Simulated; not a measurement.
Geometry relaxation, with input and output: Cu₁₂H (part 1 of 2)

System: Cu₁₂H (slab, 13 atoms in the cell).
Method: DFT PBE, scalar-relativistic, plane waves, PAW, PAW set soft_1, no spin polarisation.

The structure derives from an entry of the Crystallography Open Database. The input holds or restrains some coordinates. Forces given for the steps count only the free coordinates. Figures and captions count atoms from 1; the log counts them from 0 in places.

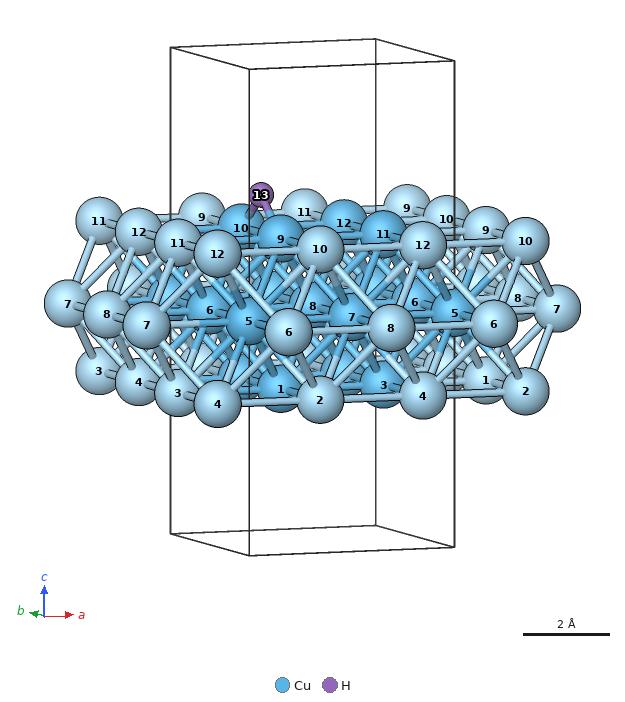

Fig. 1: The input geometry (ball-and-stick view of the cell of the calculation, with the vacuum cut short, seen slightly off an axis; neighbours outside the cell are drawn fainter; atoms are numbered from 1 in the order of the input). An atom can appear more than once, as a periodic image.

### The input
```yaml
crystal:
  lattice:
    - [5.1319544695, 0.0, 0.0]
    - [0.0, 5.1319544695, 0.0]
    - [0.0, 0.0, 19.0279316189]
  atoms:
    - { symbol: Cu, position: [0.25, 0.25, 0.2102172785] }
    - { symbol: Cu, position: [0.25, 0.75, 0.2102172785] }
    - { symbol: Cu, position: [0.75, 0.25, 0.2102172785] }
    - { symbol: Cu, position: [0.75, 0.75, 0.2102172785] }
    - { symbol: Cu, position: [0.0, 0.0, 0.3029241302] }
    - { symbol: Cu, position: [0.0, 0.5, 0.3029241302] }
    - { symbol: Cu, position: [0.5, 0.0, 0.3029241302] }
    - { symbol: Cu, position: [0.5, 0.5, 0.3029241302] }
    - { symbol: Cu, position: [0.25, 0.25, 0.3956253244] }
    - { symbol: Cu, position: [0.25, 0.75, 0.3956253244] }
    - { symbol: Cu, position: [0.75, 0.25, 0.3956253244] }
    - { symbol: Cu, position: [0.75, 0.75, 0.3956253244] }
    - { symbol: H, position: [0.25, 0.5, 0.442666822] }
basis:
  ecutwfc: 420
kpoints:
  mp_grid: { grid: [5, 5, 1] }
hamiltonian:
  xc: pbe
  pseudopotentials: { kind: paw, paw: { folder: soft_1 } }
scf:
  occupations: { method: gaussian, width: 0.1 }
output:
  forces: true
  eigenvalues: true
relax:
  adjacent_minimum: "off"
  f_tol: 0.025
  max_steps: 16
  constraints:
    - { sites: [0, 1, 2, 3, 4, 5, 6, 7, 8, 9, 10, 11] }
    - { sites: [12], fix: xy }
efield:
  axis: 3
  dipole_correction: true
  ramp_width: 0.04
```

Machine: 4 threads of Intel Xeon @ 2.90GHz (Ice Lake), 32 GiB of memory available, shared host.

Launched with:
```bash
dft run input.yaml --threads 4 --pin off --max-ram 12288MiB --backend cpu --events-out ev --progress --plain --runs-dir out
```

### Output
```
Engine: dft, x86_64-unknown-linux-gnu
Pseudopotentials: kind: paw
Pseudopotential: Cu, paw, valence charge 19, recommended cutoff 420 eV (normal), [file]
Pseudopotential: H, paw, valence charge 1, recommended cutoff 420 eV (normal), [file]
Functional definition: PBE
  parameter kappa = 0.804
  parameter beta = 0.06672455060314922
  exchange = pbe_x(kappa = kappa, mu = beta*pi^2/3)
  correlation = pbe_c(beta = beta)
Crystal: 13 atoms, lattice volume = 501.138 Å³
Basis set: ecut = 420 eV, 9751 PW (Γ), exchange–correlation on 72×72×256 points (8 copies of the dense FFT grid, shifted against one another)
Bands: 138, of which v1, the nominal top of the filled ones, is band 115 counted from 1 (114 counted from 0)
Symmetry: 4 space group operations
Space group: Pmm2 (ITA 25), of the structure as read, at distance tolerance 7.9e-5 Å
k-points: 9 of 25
Non-local potential: Cu, projectors of the file, l = 0: 3, l = 1: 2, l = 2: 3, l = 3: 1
Non-local potential: H, projectors of the file, l = 0: 2, l = 1: 1
PAW form: soft (Blöchl's): semilocal exchange-correlation on the pseudo side does not see the compensation charge
PAW one-centre angular grid: Cu, 590 points (default); XC on 64 Gauss nodes
PAW one-centre angular grid: H, 110 points (default); XC on 64 Gauss nodes
Initial density: superposition of atomic densities (neutral atoms: chi_scale 0, normalization atom)
Initial wavefunctions: pseudopotential atomic-orbital guess
Functional: x = pbe(κ = 0.804, μ = 0.2195149727645171), c = pbe(β = 0.06672455060314922)
SCF iter   1: F=—  HF=-79522.995671 eV  |F-HF|=—  |Δ(HF+E_count)|=         —  Δρ=1.32e-1  dr2=5.36e1  ethr=3.10e-3  p=0.000 e·Å  D=4.52e-5 V/Å  ΔV_dip=-0.00 eV  dr2_dipole=4.99e-2  V_vac-E_F(+/−)=4.36/4.36 eV  ⟨swp⟩=9.6  Hψ=5765  notcnv=0  defer=29
efield: sawtooth ramp at fractional position 0.8064 (placed from the atoms, in the widest stretch of the axis that holds none; the zero of the levels goes with the place), width 0.0400; the density the first Hamiltonian is built on has a dipole p = 0.000 e·Å; the dipole correction subtracts the counter field D = 4.52e-5 V/Å, which shifts the + side's vacuum level by -0.00 eV against the − side's; the planar-averaged density in the ramp window peaks in size at 4.9e-5 e/Å³
preconditioner: auto → LDOS  [metal: Δε(μ)=0.055 eV  Ē_g=7.065 eV  σ=0.100 eV  W_gap=0.29  n_scr=110 (ndim 8)  ℏωp=19.1 eV  f_vac=0.644  D(μ)=7.17/eV (n_scr^D=36)  β→1.0]
SCF iter   2: F=—  HF=-79562.514154 eV  |F-HF|=—  |Δ(HF+E_count)|=    3.95e1  Δρ=2.37e-1  dr2=1.52e2  ethr=3.10e-3  p=-0.023 e·Å  D=-8.14e-3 V/Å  ΔV_dip=0.15 eV  dr2_dipole=4.61e-2  V_vac-E_F(+/−)=3.60/3.44 eV  ⟨swp⟩=4.0  Hψ=3846  notcnv=0  defer=143  recentre
SCF iter   3: F=—  HF=-79514.202007 eV  |F-HF|=—  |Δ(HF+E_count)|=    4.83e1  Δρ=4.24e-2  dr2=5.80e0  ethr=3.10e-3  p=-0.037 e·Å  D=-1.33e-2 V/Å  ΔV_dip=0.25 eV  dr2_dipole=1.63e-4  V_vac-E_F(+/−)=4.95/4.70 eV  ⟨swp⟩=4.0  Hψ=3199  notcnv=0  defer=157
SCF iter   4: F=—  HF=-79513.252877 eV  |F-HF|=—  |Δ(HF+E_count)|=   9.49e-1  Δρ=1.48e-2  dr2=6.33e-1  ethr=2.53e-3  p=-0.011 e·Å  D=-4.00e-3 V/Å  ΔV_dip=0.08 eV  dr2_dipole=9.06e-4  V_vac-E_F(+/−)=4.70/4.63 eV  ⟨swp⟩=2.3  Hψ=2058  notcnv=0  defer=149
SCF iter   5: F=—  HF=-79513.150563 eV  |F-HF|=—  |Δ(HF+E_count)|=   1.02e-1  Δρ=3.27e-3  dr2=3.27e-2  ethr=2.76e-4  p=-0.022 e·Å  D=-8.09e-3 V/Å  ΔV_dip=0.15 eV  dr2_dipole=1.54e-5  V_vac-E_F(+/−)=4.84/4.68 eV  ⟨swp⟩=2.0  Hψ=2060  notcnv=0  defer=154
SCF iter   6: F=—  HF=-79513.175287 eV  |F-HF|=—  |Δ(HF+E_count)|=   2.47e-2  Δρ=1.66e-3  dr2=9.09e-3  ethr=1.43e-5  p=-0.020 e·Å  D=-7.07e-3 V/Å  ΔV_dip=0.13 eV  dr2_dipole=9.95e-6  V_vac-E_F(+/−)=4.78/4.65 eV  ⟨swp⟩=2.0  Hψ=1703  notcnv=0  defer=154
SCF iter   7: F=—  HF=-79513.177016 eV  |F-HF|=—  |Δ(HF+E_count)|=   1.73e-3  Δρ=5.75e-4  dr2=1.11e-3  ethr=3.97e-6  p=-0.020 e·Å  D=-7.10e-3 V/Å  ΔV_dip=0.14 eV  dr2_dipole=8.79e-6  V_vac-E_F(+/−)=4.77/4.64 eV  ⟨swp⟩=2.0  Hψ=1683  notcnv=0  defer=154
SCF iter   8: F=—  HF=-79513.177075 eV  |F-HF|=—  |Δ(HF+E_count)|=   5.91e-5  Δρ=1.59e-4  dr2=1.16e-4  ethr=4.86e-7  p=-0.020 e·Å  D=-7.11e-3 V/Å  ΔV_dip=0.14 eV  dr2_dipole=9.84e-6  V_vac-E_F(+/−)=4.77/4.63 eV  ⟨swp⟩=2.1  Hψ=1690  notcnv=0  defer=154
SCF iter   9: F=—  HF=-79513.177136 eV  |F-HF|=—  |Δ(HF+E_count)|=   6.10e-5  Δρ=1.24e-4  dr2=6.13e-5  ethr=5.06e-8  p=-0.020 e·Å  D=-7.22e-3 V/Å  ΔV_dip=0.14 eV  dr2_dipole=3.90e-6  V_vac-E_F(+/−)=4.76/4.63 eV  ⟨swp⟩=2.0  Hψ=1689  notcnv=0  defer=154
SCF iter  10: F=-79513.177140 eV  HF=-79513.177148 eV  |F-HF|=7.92e-6  |Δ(HF+E_count)|=   1.20e-5  Δρ=6.09e-5  dr2=1.46e-5  ethr=6.82e-9  p=-0.020 e·Å  D=-7.28e-3 V/Å  ΔV_dip=0.14 eV  dr2_dipole=1.33e-6  V_vac-E_F(+/−)=4.76/4.62 eV  ⟨swp⟩=14.2  Hψ=6976  notcnv=0
WARN: efield: at this solve's end the planar-averaged density reaches -4.83e-5 e/Å³ inside the ramp window [0.7539, 0.8990] (bound 1e-5 e/Å³); by the running means of the window's planes the mean density over a ramp is at most 1.03e-5 e/Å³, which is held to the bound (the quickstart, § The vacuum guard, A window that rings); the window's nearer edge stands 5.92 Å from this solve's nearest atom along the axis. Its work functions, free energy, forces, stress, dipole, levels and responses can be off, and this figure does not tell by how much. A short vacuum, a low `basis.ecutwfc` or `basis.ecutrho_ratio` and negative occupations (`scf.occupations.method`) can put density there. See the manual's quickstart, § The vacuum guard
SCF 1 converged in 10 iterations: F = -79513.177140 eV  dr2 = 1.46e-5
  greatest PAW one-centre occupation: 1.000 electrons in one spin orbital (limit 2), on the Cu atom at site 11 (counted from 0), in its partial waves of l = 0
relax step   1: F+E_penalty+E_count = -79513.17713993 eV  Δ(F+E_penalty+E_count) = +0.000e0 eV  max|allowed force component| = 8.389e-1 eV/Å  Δτ_max = 0.0000 Å  (10 SCF iters, dr2 threshold 1.56e-5 eV, accepted)
Initial density: handed on by an earlier stage of this run
Initial wavefunctions: those handed on with the density
iter 1 solved again at ethr=2.26e-6 eV; its pass at ethr=3.10e-3 eV (dr2=5.18e-3 eV) is discarded
SCF iter   1: F=—  HF=-79513.218589 eV  |F-HF|=—  |Δ(HF+E_count)|=         —  Δρ=1.24e-3  dr2=5.73e-3  ethr=2.26e-6  p=-0.020 e·Å  D=-7.28e-3 V/Å  ΔV_dip=0.14 eV  dr2_dipole=4.91e-4  V_vac-E_F(+/−)=4.77/4.63 eV  ⟨swp⟩=2.8  Hψ=3692  notcnv=0  defer=122
efield: sawtooth ramp at fractional position 0.8064 (handed on by an earlier solve), width 0.0400; the density the first Hamiltonian is built on has a dipole p = -0.020 e·Å; the dipole correction subtracts the counter field D = -7.28e-3 V/Å, which shifts the + side's vacuum level by +0.14 eV against the − side's; the planar-averaged density in the ramp window peaks in size at 4.9e-5 e/Å³
preconditioner: auto → LDOS  [metal: Δε(μ)=0.042 eV  Ē_g=7.781 eV  σ=0.100 eV  W_gap=0.23  n_scr=110 (ndim 8)  ℏωp=19.1 eV  f_vac=0.646  D(μ)=6.07/eV (n_scr^D=28)  β→1.0]
SCF iter   2: F=—  HF=-79513.218074 eV  |F-HF|=—  |Δ(HF+E_count)|=   5.16e-4  Δρ=4.10e-4  dr2=1.27e-3  ethr=2.26e-6  p=-0.024 e·Å  D=-8.67e-3 V/Å  ΔV_dip=0.16 eV  dr2_dipole=3.80e-5  V_vac-E_F(+/−)=4.79/4.63 eV  ⟨swp⟩=3.0  Hψ=1956  notcnv=0  defer=122
SCF iter   3: F=—  HF=-79513.217848 eV  |F-HF|=—  |Δ(HF+E_count)|=   2.26e-4  Δρ=3.74e-4  dr2=5.24e-4  ethr=5.55e-7  p=-0.024 e·Å  D=-8.78e-3 V/Å  ΔV_dip=0.17 eV  dr2_dipole=1.45e-5  V_vac-E_F(+/−)=4.79/4.63 eV  ⟨swp⟩=2.9  Hψ=2094  notcnv=0  defer=122
SCF iter   4: F=—  HF=-79513.217781 eV  |F-HF|=—  |Δ(HF+E_count)|=   6.74e-5  Δρ=1.65e-4  dr2=1.24e-4  ethr=2.29e-7  p=-0.024 e·Å  D=-8.73e-3 V/Å  ΔV_dip=0.17 eV  dr2_dipole=1.09e-5  V_vac-E_F(+/−)=4.79/4.63 eV  ⟨swp⟩=2.0  Hψ=1931  notcnv=0  defer=122
SCF iter   5: F=-79513.217759 eV  HF=-79513.217766 eV  |F-HF|=6.29e-6  |Δ(HF+E_count)|=   1.52e-5  Δρ=5.41e-5  dr2=1.38e-5  ethr=1.92e-8  p=-0.025 e·Å  D=-8.88e-3 V/Å  ΔV_dip=0.17 eV  dr2_dipole=1.18e-6  V_vac-E_F(+/−)=4.80/4.63 eV  ⟨swp⟩=11.1  Hψ=6105  notcnv=0
WARN: efield: at this solve's end the planar-averaged density reaches -4.89e-5 e/Å³ inside the ramp window [0.7539, 0.8990] (bound 1e-5 e/Å³); by the running means of the window's planes the mean density over a ramp is at most 1.04e-5 e/Å³, which is held to the bound (the quickstart, § The vacuum guard, A window that rings); the window's nearer edge stands 5.86 Å from this solve's nearest atom along the axis. Its work functions, free energy, forces, stress, dipole, levels and responses can be off, and this figure does not tell by how much. A short vacuum, a low `basis.ecutwfc` or `basis.ecutrho_ratio` and negative occupations (`scf.occupations.method`) can put density there. See the manual's quickstart, § The vacuum guard
SCF 2 converged in 5 iterations: F = -79513.217759 eV  dr2 = 1.38e-5
relax step   2: F+E_penalty+E_count = -79513.21775923 eV  Δ(F+E_penalty+E_count) = -4.062e-2 eV  max|allowed force component| = 4.919e-1 eV/Å  Δτ_max = 0.0612 Å  (5 SCF iters, dr2 threshold 4.40e-5 eV, accepted)
SCF iter   1: F=—  HF=-79513.241858 eV  |F-HF|=—  |Δ(HF+E_count)|=         —  Δρ=1.73e-3  dr2=1.09e-2  ethr=5.57e-5  p=-0.025 e·Å  D=-8.88e-3 V/Å  ΔV_dip=0.17 eV  dr2_dipole=6.96e-4  V_vac-E_F(+/−)=4.81/4.64 eV  ⟨swp⟩=3.2  Hψ=2711  notcnv=0  defer=142
efield: sawtooth ramp at fractional position 0.8064 (handed on by an earlier solve), width 0.0400; the density the first Hamiltonian is built on has a dipole p = -0.025 e·Å; the dipole correction subtracts the counter field D = -8.88e-3 V/Å, which shifts the + side's vacuum level by +0.17 eV against the − side's; the planar-averaged density in the ramp window peaks in size at 4.8e-5 e/Å³
preconditioner: auto → LDOS  [metal: Δε(μ)=0.056 eV  Ē_g=7.771 eV  σ=0.100 eV  W_gap=0.31  n_scr=110 (ndim 8)  ℏωp=19.1 eV  f_vac=0.646  D(μ)=5.69/eV (n_scr^D=28)  β→1.0]
SCF iter   2: F=—  HF=-79513.240648 eV  |F-HF|=—  |Δ(HF+E_count)|=   1.21e-3  Δρ=7.46e-4  dr2=3.02e-3  ethr=4.78e-6  p=-0.030 e·Å  D=-1.10e-2 V/Å  ΔV_dip=0.21 eV  dr2_dipole=1.82e-4  V_vac-E_F(+/−)=4.84/4.64 eV  ⟨swp⟩=3.0  Hψ=2260  notcnv=0  defer=147
SCF iter   3: F=—  HF=-79513.240488 eV  |F-HF|=—  |Δ(HF+E_count)|=   1.60e-4  Δρ=9.46e-4  dr2=2.64e-3  ethr=1.32e-6  p=-0.032 e·Å  D=-1.15e-2 V/Å  ΔV_dip=0.22 eV  dr2_dipole=1.23e-5  V_vac-E_F(+/−)=4.85/4.63 eV  ⟨swp⟩=2.9  Hψ=2099  notcnv=0  defer=147
SCF iter   4: F=—  HF=-79513.239983 eV  |F-HF|=—  |Δ(HF+E_count)|=   5.05e-4  Δρ=2.21e-4  dr2=2.57e-4  ethr=1.15e-6  p=-0.032 e·Å  D=-1.14e-2 V/Å  ΔV_dip=0.22 eV  dr2_dipole=1.40e-5  V_vac-E_F(+/−)=4.85/4.63 eV  ⟨swp⟩=2.0  Hψ=1675  notcnv=0  defer=147
SCF iter   5: F=—  HF=-79513.239956 eV  |F-HF|=—  |Δ(HF+E_count)|=   2.76e-5  Δρ=1.30e-4  dr2=5.73e-5  ethr=1.12e-7  p=-0.032 e·Å  D=-1.15e-2 V/Å  ΔV_dip=0.22 eV  dr2_dipole=2.24e-6  V_vac-E_F(+/−)=4.85/4.63 eV  ⟨swp⟩=2.3  Hψ=1702  notcnv=0  defer=147
SCF iter   6: F=-79513.239951 eV  HF=-79513.239954 eV  |F-HF|=2.69e-6  |Δ(HF+E_count)|=   2.05e-6  Δρ=4.57e-5  dr2=8.23e-6  ethr=6.60e-9  p=-0.032 e·Å  D=-1.16e-2 V/Å  ΔV_dip=0.22 eV  dr2_dipole=3.80e-7  V_vac-E_F(+/−)=4.85/4.63 eV  ⟨swp⟩=11.9  Hψ=6354  notcnv=0
WARN: efield: at this solve's end the planar-averaged density reaches -4.76e-5 e/Å³ inside the ramp window [0.7539, 0.8990] (bound 1e-5 e/Å³); by the running means of the window's planes the mean density over a ramp is at most 1.01e-5 e/Å³, which is held to the bound (the quickstart, § The vacuum guard, A window that rings); the window's nearer edge stands 5.77 Å from this solve's nearest atom along the axis. Its work functions, free energy, forces, stress, dipole, levels and responses can be off, and this figure does not tell by how much. A short vacuum, a low `basis.ecutwfc` or `basis.ecutrho_ratio` and negative occupations (`scf.occupations.method`) can put density there. See the manual's quickstart, § The vacuum guard
SCF 3 converged in 6 iterations: F = -79513.239951 eV  dr2 = 8.23e-6
  greatest PAW one-centre occupation: 1.000 electrons in one spin orbital (limit 2), on the Cu atom at site 10 (counted from 0), in its partial waves of l = 0
relax step   3: F+E_penalty+E_count = -79513.23995107 eV  Δ(F+E_penalty+E_count) = -2.219e-2 eV  max|allowed force component| = 3.372e-3 eV/Å  Δτ_max = 0.0913 Å  (6 SCF iters, dr2 threshold 1.51e-5 eV, accepted)
iter 1 solved again at ethr=3.60e-9 eV; its pass at ethr=3.10e-3 eV (dr2=8.23e-6 eV) is discarded
SCF iter   1: F=—  HF=-79513.239874 eV  |F-HF|=—  |Δ(HF+E_count)|=         —  Δρ=4.57e-5  dr2=8.23e-6  ethr=3.60e-9  p=-0.032 e·Å  D=-1.16e-2 V/Å  ΔV_dip=0.22 eV  dr2_dipole=3.79e-7  V_vac-E_F(+/−)=4.85/4.63 eV  ⟨swp⟩=1.0  Hψ=2934  notcnv=0
efield: sawtooth ramp at fractional position 0.8064 (handed on by an earlier solve), width 0.0400; the density the first Hamiltonian is built on has a dipole p = -0.032 e·Å; the dipole correction subtracts the counter field D = -1.16e-2 V/Å, which shifts the + side's vacuum level by +0.22 eV against the − side's; the planar-averaged density in the ramp window peaks in size at 4.8e-5 e/Å³
preconditioner: auto → LDOS  [metal: Δε(μ)=0.059 eV  Ē_g=7.783 eV  σ=0.100 eV  W_gap=0.32  n_scr=110 (ndim 8)  ℏωp=19.1 eV  f_vac=0.646  D(μ)=5.80/eV (n_scr^D=28)  β→1.0]
SCF iter   2: F=—  HF=-79513.239963 eV  |F-HF|=—  |Δ(HF+E_count)|=   8.94e-5  Δρ=1.03e-4  dr2=2.97e-5  ethr=3.60e-9  p=-0.032 e·Å  D=-1.16e-2 V/Å  ΔV_dip=0.22 eV  dr2_dipole=4.49e-7  V_vac-E_F(+/−)=4.85/4.63 eV  ⟨swp⟩=2.0  Hψ=2085  notcnv=0
SCF iter   3: F=—  HF=-79513.239958 eV  |F-HF|=—  |Δ(HF+E_count)|=   5.63e-6  Δρ=2.41e-5  dr2=1.82e-6  ethr=3.60e-9  p=-0.032 e·Å  D=-1.16e-2 V/Å  ΔV_dip=0.22 eV  dr2_dipole=1.60e-8  V_vac-E_F(+/−)=4.85/4.63 eV  ⟨swp⟩=2.0  Hψ=2085  notcnv=0
SCF iter   4: F=—  HF=-79513.239958 eV  |F-HF|=—  |Δ(HF+E_count)|=   8.54e-8  Δρ=2.17e-5  dr2=1.35e-6  ethr=7.93e-10  p=-0.032 e·Å  D=-1.16e-2 V/Å  ΔV_dip=0.22 eV  dr2_dipole=4.42e-9  V_vac-E_F(+/−)=4.85/4.63 eV  ⟨swp⟩=2.0  Hψ=2066  notcnv=0
iter 5 did not close the SCF: its close was put off until two iterations running show no level that it waits for move by more than its bar (scf_convergence_deferred on its scf_iter line)
SCF iter   5: F=-79513.239958 eV  HF=-79513.239958 eV  |F-HF|=4.60e-8  |Δ(HF+E_count)|=   2.38e-8  Δρ=2.49e-6  dr2=2.29e-8  ethr=4.37e-11  p=-0.032 e·Å  D=-1.16e-2 V/Å  ΔV_dip=0.22 eV  dr2_dipole=9.46e-10  V_vac-E_F(+/−)=4.85/4.63 eV  ⟨swp⟩=9.0  Hψ=5621  notcnv=0
iter 6 did not close the SCF: its close was put off until two iterations running show no level that it waits for move by more than its bar (scf_convergence_deferred on its scf_iter line)
SCF iter   6: F=-79513.239958 eV  HF=-79513.239958 eV  |F-HF|=4.85e-9  |Δ(HF+E_count)|=   5.34e-8  Δρ=1.69e-6  dr2=8.26e-9  ethr=1.00e-11  p=-0.032 e·Å  D=-1.16e-2 V/Å  ΔV_dip=0.22 eV  dr2_dipole=3.33e-11  V_vac-E_F(+/−)=4.85/4.63 eV  ⟨swp⟩=5.1  Hψ=4788  notcnv=0
SCF iter   7: F=-79513.239958 eV  HF=-79513.239958 eV  |F-HF|=1.99e-9  |Δ(HF+E_count)|=   9.23e-9  Δρ=5.50e-7  dr2=1.31e-9  ethr=3.61e-12  p=-0.032 e·Å  D=-1.16e-2 V/Å  ΔV_dip=0.22 eV  dr2_dipole=3.36e-11  V_vac-E_F(+/−)=4.85/4.63 eV  ⟨swp⟩=3.8  Hψ=3488  notcnv=0
WARN: efield: at this solve's end the planar-averaged density reaches -4.76e-5 e/Å³ inside the ramp window [0.7539, 0.8990] (bound 1e-5 e/Å³); by the running means of the window's planes the mean density over a ramp is at most 1.01e-5 e/Å³, which is held to the bound (the quickstart, § The vacuum guard, A window that rings); the window's nearer edge stands 5.77 Å from this solve's nearest atom along the axis. Its work functions, free energy, forces, stress, dipole, levels and responses can be off, and this figure does not tell by how much. A short vacuum, a low `basis.ecutwfc` or `basis.ecutrho_ratio` and negative occupations (`scf.occupations.method`) can put density there. See the manual's quickstart, § The vacuum guard
SCF 4 converged in 7 iterations: F = -79513.239958 eV  dr2 = 1.31e-9
relax step   4: F+E_penalty+E_count = -79513.23995776 eV  Δ(F+E_penalty+E_count) = -6.694e-6 eV  max|allowed force component| = 2.761e-3 eV/Å  Δτ_max = 0.0000 Å  (7 SCF iters, accepted)
```

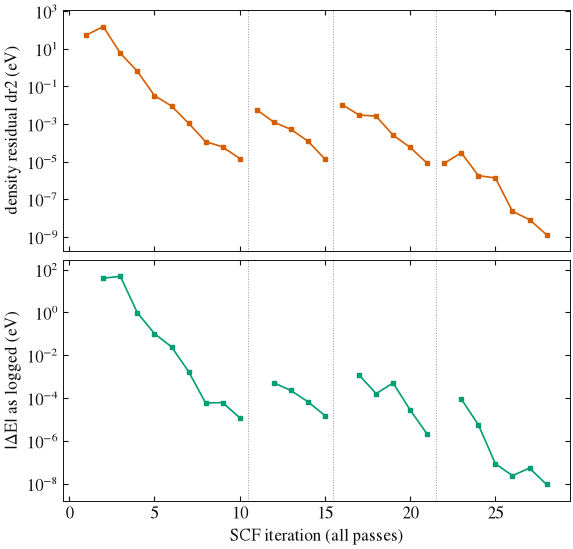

Fig. 2: Convergence of the self-consistent field: density residual dr2 and size of the energy change against the SCF iteration. The dotted lines part the SCF passes of the relaxation: geometry steps, rejected trials and re-solves on a re-selected basis. The passes take 10, 5, 6 and 7 iterations.

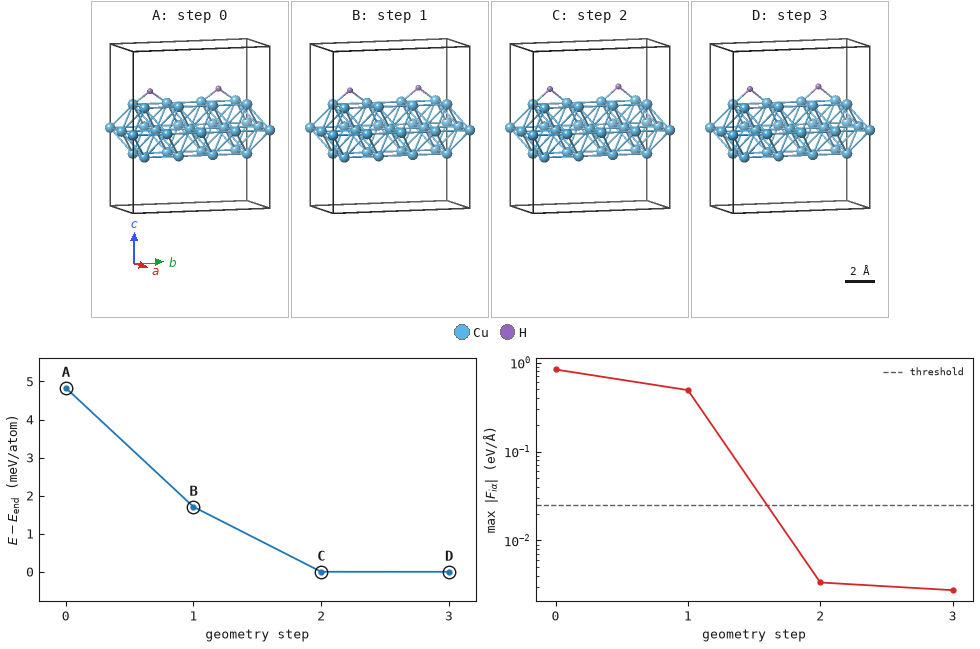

Fig. 3: Frames of the restrained relaxation (ball-and-stick view of the 1 × 2 repeat of the cell, with the vacuum cut short, seen slightly off an axis) above the curves, on which the letters mark them (the first geometry is step 0 here and step 1 in the log).

Timing: the PBE relaxation behind this (13 atoms in its input) needed 86 s (wall time) on 4 threads of Intel Xeon Platinum 8375C (Ice Lake). The machine was shared, and the program was a development build.
